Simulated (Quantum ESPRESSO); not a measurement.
# The (100) face of rock-salt TaN (12-atom slab): surface electronic structure, part 2 of 4

Wanted: the bands by layer, the work function or ionisation potential, and valence spectra of the (100) face of rock-salt TaN (12-atom slab). Spin–orbit coupling is left out of the bands unless a step names it.

Quantum ESPRESSO 7.5; DFT, PBEsol, plane waves, ultrasoft GBRV pseudopotentials, scalar-relativistic.

So far: The structure; Relaxation.

### 3. Self-consistent run

The self-consistent run comes first.

Contents of scf.in:

```
&control
  calculation = 'scf'
  prefix = 'pes'
  outdir = './tmp'
  pseudo_dir = './pp'
  tprnfor = .true.
/
&system
  ibrav = 0
  nat = 12
  ntyp = 3
  ecutwfc = 40.0
  ecutrho = 200.0
  occupations = 'smearing'
  nbnd = 66
  smearing = 'fd'
  degauss = 0.00147
  nspin = 2
  starting_magnetization(2) = -0.046
  starting_magnetization(3) = 0.046
/
&electrons
  conv_thr = 7.2e-08
  mixing_beta = 0.3
  electron_maxstep = 120
  mixing_mode = 'local-TF'
/
ATOMIC_SPECIES
N 14.0070 n_pbesol_v1.2.uspp.F.UPF
Ta 180.9479 ta_pbesol_v1.uspp.F.UPF
Ta1 180.9479 ta_pbesol_v1.uspp.F.UPF
CELL_PARAMETERS angstrom
 3.081571400 0.000000000 0.000000000
 -3.081571400 3.081571400 0.000000000
 0.000000000 0.000000000 23.895000740
ATOMIC_POSITIONS crystal
N 1.000000000 1.000000000 0.738442950
Ta 1.000000000 0.500000000 0.723554070
N 1.000000000 0.500000000 0.636682740
Ta 1.000000000 1.000000000 0.640500460
N 1.000000000 1.000000000 0.545595310
Ta 1.000000000 0.500000000 0.545595310
N 1.000000000 0.500000000 0.454404690
Ta 1.000000000 1.000000000 0.454404690
N 1.000000000 1.000000000 0.363317240
Ta 1.000000000 0.500000000 0.359499550
Ta1 1.000000000 1.000000000 0.276445920
N 1.000000000 0.500000000 0.261557060
K_POINTS automatic
12 12 1 0 0 0
```

On the command line:

```
$ OMP_NUM_THREADS=1 mpirun -n 4 pw.x -nk 4 -in scf.in > scf.out
```

The program printed:

```text
[banner, memory and clock lines left out]
Program PWSCF v.7.5 starts

          URL

     Message from routine setup:
     using ibrav=0 with symmetry is DISCOURAGED, use correct ibrav instead

     G-vector sticks info

     bravais-lattice index     =            0
     lattice parameter (alat)  =       5.8233  a.u.
     unit-cell volume          =    1531.2571 (a.u.)^3
     number of atoms/cell      =           12
     number of atomic types    =            3
     number of electrons       =       108.00
     number of Kohn-Sham states=           66
     kinetic-energy cutoff     =      40.0000  Ry
     charge density cutoff     =     200.0000  Ry
     scf convergence threshold =      7.2E-08
     mixing beta               =       0.3000
     number of iterations used =            8  local-TF  mixing
     Exchange-correlation= SLA  PW   PSX  PSC
                           (   1   4  10   8   0   0   0)

     celldm(1)=   5.823326  celldm(2)=   0.000000  celldm(3)=   0.000000
     celldm(4)=   0.000000  celldm(5)=   0.000000  celldm(6)=   0.000000

     crystal axes: (cart. coord. in units of alat)
               a(1) = (   1.000000   0.000000   0.000000 )
               a(2) = (  -1.000000   1.000000   0.000000 )
               a(3) = (   0.000000   0.000000   7.754161 )

     reciprocal axes: (cart. coord. in units 2 pi/alat)
               b(1) = (  1.000000  1.000000 -0.000000 )
               b(2) = (  0.000000  1.000000  0.000000 )
               b(3) = (  0.000000 -0.000000  0.128963 )

     PseudoPot. # 1 for N  read from file:
     ./pp/n_pbesol_v1.2.uspp.F.UPF
     Pseudo is Ultrasoft + core correction, Zval =  5.0
     Generated by new atomic code, or converted to UPF format
     Using radial grid of  729 points,  4 beta functions with:
                l(1) =   0
                l(2) =   0
                l(3) =   1
                l(4) =   1
     Q(r) pseudized with  8 coefficients,  rinner =    0.900   0.900   0.900

     PseudoPot. # 2 for Ta read from file:
     ./pp/ta_pbesol_v1.uspp.F.UPF
     Pseudo is Ultrasoft + core correction, Zval = 13.0
     Generated by new atomic code, or converted to UPF format
     Using radial grid of  921 points,  7 beta functions with:
                l(1) =   0
                l(2) =   0
                l(3) =   1
                l(4) =   1
                l(5) =   2
                l(6) =   2
                l(7) =   3
     Q(r) pseudized with  6 coefficients,  rinner =    1.300   1.300   1.300
                                                       1.300   1.300   1.300
                                                       1.300

     PseudoPot. # 3 for Ta read from file:
     ./pp/ta_pbesol_v1.uspp.F.UPF
     Pseudo is Ultrasoft + core correction, Zval = 13.0
     Generated by new atomic code, or converted to UPF format
     Using radial grid of  921 points,  7 beta functions with:
                l(1) =   0
                l(2) =   0
                l(3) =   1
                l(4) =   1
                l(5) =   2
                l(6) =   2
                l(7) =   3
     Q(r) pseudized with  6 coefficients,  rinner =    1.300   1.300   1.300
                                                       1.300   1.300   1.300
                                                       1.300

     atomic species   valence    mass     pseudopotential
     N                 5.00    14.00700     N ( 1.00)
     Ta               13.00   180.94790     Ta( 1.00)
     Ta1              13.00   180.94790     Ta( 1.00)

     Starting magnetic structure
     atomic species   magnetization
     N               0.000
     Ta             -0.046
     Ta1             0.046

      8 Sym. Ops. (no inversion) found

   Cartesian axes

     site n.     atom                  positions (alat units)
         1        N      tau(   1) = (   0.0000000   1.0000000   5.7260055  )
         2        Ta     tau(   2) = (   0.5000000   0.5000000   5.6105547  )
         3        N      tau(   3) = (   0.5000000   0.5000000   4.9369405  )
         4        Ta     tau(   4) = (   0.0000000   1.0000000   4.9665437  )
         5        N      tau(   5) = (   0.0000000   1.0000000   4.2306339  )
         6        Ta     tau(   6) = (   0.5000000   0.5000000   4.2306339  )
         7        N      tau(   7) = (   0.5000000   0.5000000   3.5235271  )
         8        Ta     tau(   8) = (   0.0000000   1.0000000   3.5235271  )
         9        N      tau(   9) = (   0.0000000   1.0000000   2.8172204  )
        10        Ta     tau(  10) = (   0.5000000   0.5000000   2.7876174  )
        11        Ta1    tau(  11) = (   0.0000000   1.0000000   2.1436062  )
        12        N      tau(  12) = (   0.5000000   0.5000000   2.0281556  )

     number of k points=    28  Fermi-Dirac smearing, width (Ry)=  0.0015
                       cart. coord. in units 2pi/alat
        k(    1) = (   0.0000000   0.0000000   0.0000000), wk =   0.0069444
        k(    2) = (   0.0000000   0.0833333   0.0000000), wk =   0.0277778
        k(    3) = (   0.0000000   0.1666667   0.0000000), wk =   0.0277778
        k(    4) = (   0.0000000   0.2500000   0.0000000), wk =   0.0277778
        k(    5) = (   0.0000000   0.3333333   0.0000000), wk =   0.0277778
        k(    6) = (   0.0000000   0.4166667   0.0000000), wk =   0.0277778
        k(    7) = (   0.0000000  -0.5000000   0.0000000), wk =   0.0138889
        k(    8) = (   0.0833333   0.0833333   0.0000000), wk =   0.0277778
        k(    9) = (   0.0833333   0.1666667   0.0000000), wk =   0.0555556
        k(   10) = (   0.0833333   0.2500000   0.0000000), wk =   0.0555556
        k(   11) = (   0.0833333   0.3333333   0.0000000), wk =   0.0555556
        k(   12) = (   0.0833333   0.4166667   0.0000000), wk =   0.0555556
        k(   13) = (   0.0833333   0.5000000   0.0000000), wk =   0.0277778
        k(   14) = (   0.1666667   0.1666667   0.0000000), wk =   0.0277778
        k(   15) = (   0.1666667   0.2500000   0.0000000), wk =   0.0555556
        k(   16) = (   0.1666667   0.3333333   0.0000000), wk =   0.0555556
[...]
k(   21) = (   0.2500000   0.4166667   0.0000000), wk =   0.0555556
        k(   22) = (   0.2500000   0.5000000   0.0000000), wk =   0.0277778
        k(   23) = (   0.3333333   0.3333333   0.0000000), wk =   0.0277778
        k(   24) = (   0.3333333   0.4166667   0.0000000), wk =   0.0555556
        k(   25) = (   0.3333333   0.5000000   0.0000000), wk =   0.0277778
        k(   26) = (   0.4166667   0.4166667   0.0000000), wk =   0.0277778
[...]
total energy              =    -971.87463659 Ry
     estimated scf accuracy    <       0.00000070 Ry

     total magnetization       =    -0.00 Bohr mag/cell
     absolute magnetization    =     0.00 Bohr mag/cell

     iteration # 18     ecut=    40.00 Ry     beta= 0.30
     Davidson diagonalization with overlap
     ethr =  6.46E-10,  avg # of iterations =  3.1

     negative rho (up, down):  2.912E-01 2.912E-01

     Magnetic moment per site  (integrated on atomic sphere of radius R)
     atom   1 (R=0.278)  charge=  4.4673  magn=  0.0000
     atom   2 (R=0.278)  charge=  8.3731  magn= -0.0000
     atom   3 (R=0.278)  charge=  4.6778  magn=  0.0000
     atom   4 (R=0.278)  charge=  8.4121  magn= -0.0000
     atom   5 (R=0.278)  charge=  4.6339  magn= -0.0000
     atom   6 (R=0.278)  charge=  8.3913  magn= -0.0000
     atom   7 (R=0.278)  charge=  4.6339  magn= -0.0000
     atom   8 (R=0.278)  charge=  8.3913  magn= -0.0000
     atom   9 (R=0.278)  charge=  4.6778  magn=  0.0000
     atom  10 (R=0.278)  charge=  8.4121  magn= -0.0000
     atom  11 (R=0.278)  charge=  8.3731  magn=  0.0000
     atom  12 (R=0.278)  charge=  4.4673  magn= -0.0000

     End of self-consistent calculation

 ------ SPIN UP ------------

          k = 0.0000 0.0000 0.0000 (  6519 PWs)   bands (ev):

   -58.8392 -58.7966 -58.6444 -58.6442 -58.5178 -58.5177 -25.7535 -25.5326
   -25.4646 -25.3190 -25.3036 -25.3036 -25.1683 -25.1683 -25.0873 -25.0873
   -25.0672 -25.0672 -24.9120 -24.8751 -24.8323 -24.8323 -24.8308 -24.8308
    -8.1109  -7.6216  -7.0890  -6.9407  -5.9773  -5.9621   2.4678   3.0737
     3.3789   4.7817   5.1651   5.2689   5.5013   5.6067   5.6067   5.7187
     5.7187   5.7635   5.9006   5.9006   6.0925   6.4472   6.4472   7.1918
     7.3191   7.3191   7.3233   7.3233   8.1481   8.4545   8.8678   8.8678
     9.8248   9.8248  10.4704  10.8450  11.0896  11.4453  11.4453  11.4759
    11.5012  11.9711

          k = 0.0000 0.0833 0.0000 (  6511 PWs)   bands (ev):

   -58.8369 -58.7958 -58.6423 -58.6421 -58.5171 -58.5170 -25.7452 -25.5380
   -25.4767 -25.3657 -25.3077 -25.2959 -25.1869 -25.1630 -25.1324 -25.1091
   -25.0797 -25.0618 -24.8917 -24.8904 -24.8544 -24.8383 -24.8327 -24.8309
    -7.9958  -7.5134  -6.9878  -6.8492  -5.8812  -5.8657   2.4194   2.9818
     3.3371   4.4707   4.7613   4.7735   5.1811   5.2172   5.3218   5.4204
     5.6100   5.6741   5.7099   6.0124   6.0413   6.0894   6.5867   6.9945
     6.9975   7.0101   7.2588   7.8443   8.5959   8.8529   8.9188   8.9287
     9.7586   9.8027  10.6024  11.0987  11.2634  11.4898  11.6413  11.8905
    11.9581  12.3575

          k = 0.0000 0.1667 0.0000 (  6506 PWs)   bands (ev):

[...]
13.0012  13.0764

          k = 0.0000 0.2500 0.0000 (  6540 PWs)   bands (ev):

[...]
13.4212  13.5408

          k = 0.0000 0.3333 0.0000 (  6526 PWs)   bands (ev):

[...]
12.8962  13.0878

          k = 0.0000 0.4167 0.0000 (  6546 PWs)   bands (ev):

[...]
12.8373  12.9023

          k = 0.0000-0.5000 0.0000 (  6536 PWs)   bands (ev):

[...]
12.7570  12.7570

          k = 0.0833 0.0833 0.0000 (  6499 PWs)   bands (ev):

[...]
12.0444  12.8410

          k = 0.0833 0.1667 0.0000 (  6513 PWs)   bands (ev):

[...]
12.5381  13.0464

          k = 0.0833 0.2500 0.0000 (  6531 PWs)   bands (ev):

[...]
12.8633  13.2062

          k = 0.0833 0.3333 0.0000 (  6543 PWs)   bands (ev):

[...]
12.7592  12.9805

          k = 0.0833 0.4167 0.0000 (  6540 PWs)   bands (ev):

[...]
13.0003  13.0569

          k = 0.0833 0.5000 0.0000 (  6542 PWs)   bands (ev):

[...]
12.9627  12.9627

          k = 0.1667 0.1667 0.0000 (  6528 PWs)   bands (ev):

[...]
12.4476  12.5756

          k = 0.1667 0.2500 0.0000 (  6526 PWs)   bands (ev):

[...]
12.7138  12.8421

          k = 0.1667 0.3333 0.0000 (  6538 PWs)   bands (ev):

[...]
12.7714  13.0140

          k = 0.1667 0.4167 0.0000 (  6532 PWs)   bands (ev):

[...]
k =-0.5000-0.5000 0.0000 (  6600 PWs)   bands (ev):

[...]
------ SPIN DOWN ----------

[...]
k = 0.0000-0.5000 0.0000 (  6536 PWs)   bands (ev):

[...]
k = 0.2500 0.3333 0.0000 (  6567 PWs)   bands (ev):

[...]
k = 0.2500 0.4167 0.0000 (  6540 PWs)   bands (ev):

[...]
13.6106  13.6946

          k = 0.2500 0.5000 0.0000 (  6534 PWs)   bands (ev):

[...]
13.8044  13.8045

          k = 0.3333 0.3333 0.0000 (  6582 PWs)   bands (ev):

[...]
13.6489  13.6668

          k = 0.3333 0.4167 0.0000 (  6568 PWs)   bands (ev):

[...]
13.8897  13.9719

          k = 0.3333 0.5000 0.0000 (  6558 PWs)   bands (ev):

[...]
14.0502  14.0505

          k = 0.4167 0.4167 0.0000 (  6594 PWs)   bands (ev):

[...]
14.1345  14.1894

          k = 0.4167 0.5000 0.0000 (  6608 PWs)   bands (ev):

[...]
14.3006  14.3058

          k =-0.5000-0.5000 0.0000 (  6600 PWs)   bands (ev):

   -58.7745 -58.7745 -58.5912 -58.5910 -58.4874 -58.4873 -25.7700 -25.7700
   -25.6152 -25.6152 -25.5407 -25.5407 -25.4559 -25.4559 -25.4055 -25.4055
   -25.2337 -25.2336 -25.1597 -25.1597 -25.1535 -25.1535 -25.0122 -25.0122
    -6.9763  -6.9763  -6.5718  -6.5718  -5.3137  -5.3137   3.5024   3.5024
     3.7194   3.7194   3.8514   3.8514   3.9466   3.9466   4.8905   4.8905
     4.8995   4.8995   5.4011   5.4011   5.5758   5.5758   5.6909   5.6909
     6.6773   6.6774   7.2404   7.2404   9.2558   9.2558  11.8262  11.8262
    12.6608  12.6608  13.7779  13.7779  13.8098  13.8098  14.3773  14.3775
    14.5161  14.5164

     the Fermi energy is    10.6350 ev

!    total energy              =    -971.87463685 Ry
     estimated scf accuracy    <       0.00000006 Ry
     smearing contrib. (-TS)   =      -0.00048807 Ry
     internal energy E=F+TS    =    -971.87414878 Ry

     The total energy is F=E-TS. E is the sum of the following terms:
     one-electron contribution =   -6756.16676688 Ry
     hartree contribution      =    3407.86338457 Ry
     xc contribution           =    -284.84940221 Ry
     ewald contribution        =    2661.27863574 Ry

     total magnetization       =    -0.00 Bohr mag/cell
     absolute magnetization    =     0.00 Bohr mag/cell

     convergence has been achieved in  18 iterations

     negative rho (up, down):  2.912E-01 2.912E-01

     Forces acting on atoms (cartesian axes, Ry/au):

     atom    1 type  1   force =     0.00000000    0.00000000   -0.00254676
     atom    2 type  2   force =     0.00000000    0.00000000   -0.00179027
     atom    3 type  1   force =     0.00000000    0.00000000    0.00149106
     atom    4 type  2   force =     0.00000000    0.00000000    0.00187838
     atom    5 type  1   force =     0.00000000    0.00000000    0.03825042
     atom    6 type  2   force =     0.00000000    0.00000000   -0.03713816
     atom    7 type  1   force =     0.00000000    0.00000000   -0.03824937
     atom    8 type  2   force =     0.00000000   -0.00000000    0.03714131
     atom    9 type  1   force =     0.00000000    0.00000000   -0.00148921
     atom   10 type  2   force =     0.00000000    0.00000000   -0.00187871
     atom   11 type  3   force =     0.00000000    0.00000000    0.00178353
     atom   12 type  1   force =     0.00000000    0.00000000    0.00254778

     Total force =     0.075602     Total SCF correction =     0.000712

     XML data file, charge density, pseudopotentials, collected wavefunctions

                                        0.00s GPU  (    1207 calls)
```

Elapsed: 4.7 min, on 4 MPI ranks of Arm Neoverse V2, shared host.

This step gave:

| Item | Value |
| --- | --- |
| free energy | -13223.0281 eV |

### 4. Planar potential and vacuum level

pp.x writes the bare plus Hartree potential and average.x takes its planar mean, whose flat part in the vacuum is the vacuum level.

Contents of pp.in:

```
&inputpp
  prefix = 'pes'
  outdir = './tmp'
  filplot = 'v.dat'
  plot_num = 11
/
```

Contents of average.in:

```
1
v.dat
1.0
400
3
3.779
```

On the command line:

```
$ OMP_NUM_THREADS=1 pp.x -in pp.in > pp.out
$ OMP_NUM_THREADS=1 average.x < average.in > average.out
```

The program printed:

```text
[banner, memory and clock lines left out]
Program POST-PROC v.7.5 starts

          URL

     ./tmp/pes.save/

     IMPORTANT: XC functional enforced from input :
     Exchange-correlation= PBESOL
                           (   1   4  10   8   0   0   0)
     Any further DFT definition will be discarded
     Please, verify this is what you really want

     G-vector sticks info

     negative rho (up, down):  2.912E-01 2.912E-01

     Calling punch_plot, plot_num =  11
     Writing data to file  v.dat
     Message from routine chdens:
     namelist plot not found or invalid, exiting
```

The job ended after 2.9 s (1 MPI rank).

Numbers from this step:

| Item | Value |
| --- | --- |
| work function, upper face | 3.195 eV |
| work function, lower face | 3.195 eV |

The planar mean, electrostatic potential oscillates, so the rows of the table below give means over windows of 2.18 Å about each position, cut where the curve ends. Its maxima inside the range that stand out by 2 % of the span (Å: eV): 7.6: -5.82, 9.7: -3.77, 11.9: -4.45, 14.2: -3.77, 16.3: -5.82. Its minima: 6.3: -16.4, 8.7: -17.2, 10.9: -17.2, 13.0: -17.2, 15.2: -17.2, 17.6: -16.4.

From the Fermi level. Table of planar mean, electrostatic potential by z; means over each step:

```csv
z (Å),"planar mean, electrostatic potential (eV)"
1.09,3.19
3.27,3.15
5.45,-4.23
7.63,-9.65
9.81,-9.68
11.99,-10.0
14.17,-9.68
16.35,-9.54
18.53,-3.56
20.71,3.16
22.89,3.19
```

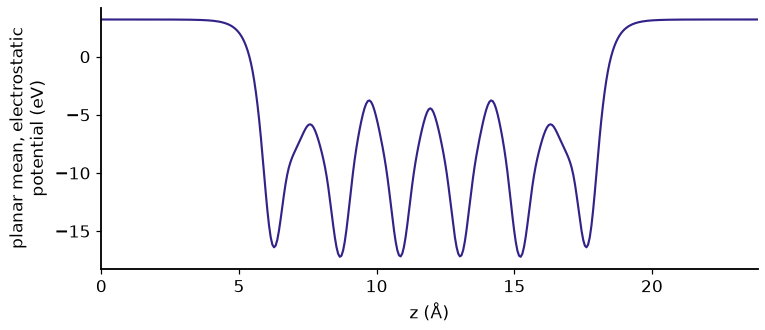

Planar mean, electrostatic potential against z.

[end of part 2 of 4]

[Logs are printed without paths, hosts, clocks, repeated set-up lines and the standing remarks that a program may print on its own settings, such as how far it seeks lower states.]

[Hosts, paths, dates, database ids (printed as entryN), source tags and the programs' standing remarks are cut or masked in the printed files.]

[Maps of the electrostatic potential energy from the unnamed code leave out the sawtooth potential of an applied field or a dipole correction, so their vacuum need not be flat; work functions include it.]
